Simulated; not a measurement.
**Ca2AlFeO5: exchange against the Hubbard U, a fit and a prediction**

How does one exchange coupling of Ca2AlFeO5 follow the Hubbard U? One row of the series is withheld as a test of the fit.

Program: an electronic-structure code. Level of theory: PBEsol with U = 4.5 eV on Fe d; plane-wave spin-polarised DFT, collinear, default PAW files, exchange couplings from one run's states. Results are calculated unless marked as measured.

In doubt: warnings of the run leave room for a lower electronic state (in some of the runs), so energies may not be the lowest and differences between runs may mislead.

### Step 1. Set-up

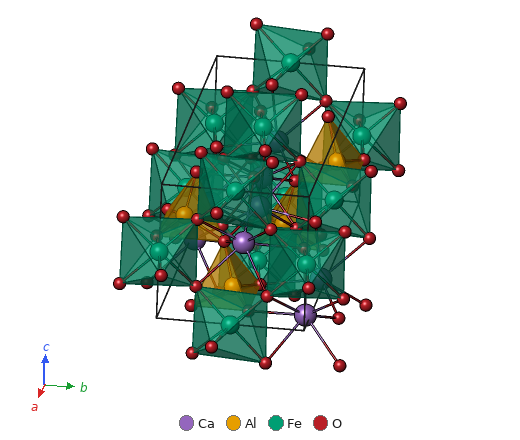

The starting structure, seen slightly off an axis (calcium purple, aluminium orange, iron teal, oxygen red). This picture shows the conventional cell, with its axes. Some periodic images of atoms are drawn too.

### Step 2. The reference run

input.yaml

```yaml
crystal:
  lattice:
    - [-7.237169, 2.843184, 2.718494]
    - [7.237169, -2.843184, 2.718494]
    - [7.237169, 2.843184, -2.718494]
  atoms:
    - { symbol: Ca, position: [0.9603065, 0.10161, 0.0785485] }
    - { symbol: Ca, position: [0.9603065, 0.381758, 0.3586965] }
    - { symbol: Ca, position: [0.0230615, 0.881758, 0.9214515] }
    - { symbol: Ca, position: [0.0230615, 0.60161, 0.6413035] }
    - { symbol: Al, position: [0.3850305, 0.212369, 0.6726615] }
    - { symbol: Al, position: [0.5397075, 0.712369, 0.3273385] }
    - { symbol: Fe, position: [0.503521, 0.503521, 0.0], spin: 3.8 }
    - { symbol: Fe, position: [0.503521, 0.003521, 0.5], spin: -3.8 }
    - { symbol: O, position: [0.9861845, 0.883158, 0.6030265] }
    - { symbol: O, position: [0.2801315, 0.383158, 0.3969735] }
    - { symbol: O, position: [0.4637125, 0.681167, 0.0765075] }
    - { symbol: O, position: [0.6046595, 0.387205, 0.9234925] }
    - { symbol: O, position: [0.6046595, 0.181167, 0.7174545] }
    - { symbol: O, position: [0.4637125, 0.887205, 0.2825455] }
    - { symbol: O, position: [0.4993005, 0.738429, 0.7328535] }
    - { symbol: O, position: [0.0055755, 0.766447, 0.2671465] }
    - { symbol: O, position: [0.4993005, 0.266447, 0.2608715] }
    - { symbol: O, position: [0.0055755, 0.238429, 0.7391285] }
magnetization:
  spin_polarized: true
kpoints:
  mp_grid: { grid: [8, 8, 8] }
  band_path:
    path:
      - [0.0, 0.0, 0.0]
      - [0.5, 0.0, 0.0]
      - [0.5, 0.5, 0.0]
      - [0.0, 0.0, 0.0]
      - [0.0, 0.0, 0.5]
      - [0.5, 0.5, 0.5]
      - [0.0, 0.5, 0.0]
    npoints: 11
hamiltonian:
  xc: pbesol
  hubbard:
    sites: [{ species: Fe, l: d, u_eff: 4.5, starting_ns: occupation_matrices }]
    projectors: ortho-atomic
scf:
  occupations: { method: fermi_dirac, width: 0.1 }
  lower_state_search: "off"
output:
  write_bands: true
  eigenstates:
    nscf_kmesh: { grid: [8, 8, 8] }
    top_band: c103
    exchange_couplings: { magnetic: [{ species: Fe }] }
checkpoint:
  read: ground.run
```

Command:

```console
$ dft run input.yaml --threads 32 --pin off --max-ram 92160MiB --backend cuda --events-out ev --progress --plain --runs-dir out --max-vram 78GiB
```

Numbers of over 12 decimals in the logs are rounded to 6 here.

The program printed:

```text
[...]
k-point 149 ↓: bands = ["-82.6675", "-77.8416", "-48.8991", "-48.7308", "-48.6726", "-44.1264", "-44.0416", "-43.9884", "-30.7117", "-30.6971", "-30.6825", "-30.6647", "-12.2545", "-12.1903", "-12.1841", "-12.0586", "-11.9495", "-11.9295", "-11.9201", "-11.8384", "-11.8312", "-11.8167", "-11.7833", "-11.7158", "-9.9682", "-9.4503", "-9.4121", "-8.9200", "-8.8268", "-8.6423", "-8.5591", "-8.4634", "-8.4388", "-8.406 [...]
Occupation matrices written to <dir>
[key lines of the parts left out:]
SCF converged after 16 iterations
```

Elapsed: 2.2 min, on 1 × NVIDIA GB200 with 32 threads of Arm Neoverse V2, shared host; peak memory 11 GiB.

The state is antiferromagnetic, the couplings are taken by the formula for constrained moments, and E = −Σ J_ij e_i·e_j over ordered pairs of unit vectors. The series follows the Fe–Fe pairs at 3.93 Å that are the strongest in this run. The other runs read the same saved state with another U_eff and converge it again.

### Step 3. The series

| U (eV) | J (meV) | mean-field temperature (K) | largest moment (μB) | cheapest rotation on the mesh | gap |
| --- | --- | --- | --- | --- | --- |
| 0 | -24.75 | 783 | 3.52 | not negative | open |
| 2.7 | ? | ? | ? | ? | ? |
| 4.5 | -20.73 | 701 | 3.80 | not negative | open |
| 6.3 | -18.85 | 641 | 3.87 | not negative | open |

The cheapest rotation is the lowest energy of a small turn of the moments; a negative one marks a state that is not the lowest by its couplings. Wanted: J at U = 2.7 eV.

### Step 4. The fit

As a first guess: antiferromagnetic exchange by virtual hops, direct or through an anion, goes as t²/(U + Δ) in its simplest form, with a hopping t and an offset Δ that U does not change. Then 1/|J| is a straight line in U: 1/|J| = a + b U.

| x = U | y = 1/\|J\| | x − x̄ | y − ȳ | fit |
| --- | --- | --- | --- | --- |
| 0 | 0.04040 | -3.6 | -0.00683 | 0.04019 |
| 4.5 | 0.04824 | 0.900 | 0.00101 | 0.04899 |
| 6.3 | 0.05305 | 2.70 | 0.00582 | 0.05251 |

With x̄ = 3.6 and ȳ = 0.04723, least squares gives b = Σ(x − x̄)(y − ȳ)/Σ(x − x̄)² = 0.001956 and a = ȳ − b x̄ = 0.04019. At x = 2.7 the line gives y = 0.04547, so J = -22.0 meV.

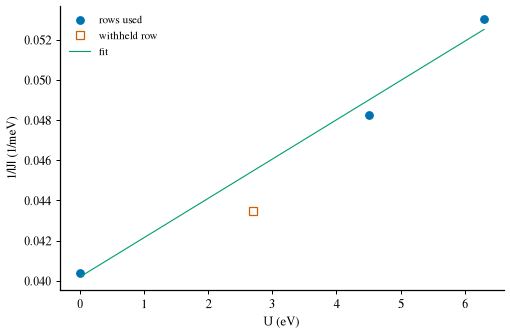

The straight-line fit, with the withheld run beside it.

### Step 5. Summary of results

```json
{
 "J predicted by the fit": "-22.0 meV",
 "J of the withheld run": "-23.0 meV",
 "mean-field temperature of the withheld run": "773 K",
 "largest moment of the withheld run": "3.72 μB",
 "its cheapest rotation and gap": "not negative, open"
}
```

The fit predicts -22.0 meV, and the withheld run gave -23.0 meV: a miss of 4.4 %. The line holds the rows used within 2 % of J. No offset Δ is read from this fit. A straight line in J itself holds these rows as well or better (within 1 %), so the series does not single out the hopping form.

What this leaves open: Temperatures are mean-field values for classical spins, which lie above the model's own transition. Against total energies, these couplings put the other orders at 93 meV («antiferro q=(0,1/2,0) +−+−», self-consistent 106), 94 meV («antiferro q=(0,0,1/2) +−+−», self-consistent 107), 86 meV («antiferro q=(0,1/2,1/2) +−+−», self-consistent 108) and 171 meV («ferro ++», self-consistent 241) a magnetic atom above «antiferro +−» (free energies at a smearing of 0.1 eV; pairs out to 11.5 Å, the last 1 Å of which moves the sums by up to 0.076 meV; q in fractions of the reciprocal vectors of the smallest cell). The cell is a computed entry of a database, at its computed volume; whether it is the phase that this substance takes at low temperature was not checked, so the results belong to this structure alone. The program's own search for lower states was off in the run that this rests on.

[Logs and program files are shortened in this print: banners, set-up blocks, solver, clock and traceback lines can be left out without a mark of their own.]

[Logs are printed without paths, hosts, clocks, repeated set-up lines and the standing remarks that a program may print on its own settings, such as how far it seeks lower states.]

[Hosts, paths, dates, database ids (printed as entryN), source tags and the programs' standing remarks are cut or masked in the printed files.]

[Where a cell is said to come from a database of computed structures, the database is the Materials Project.]
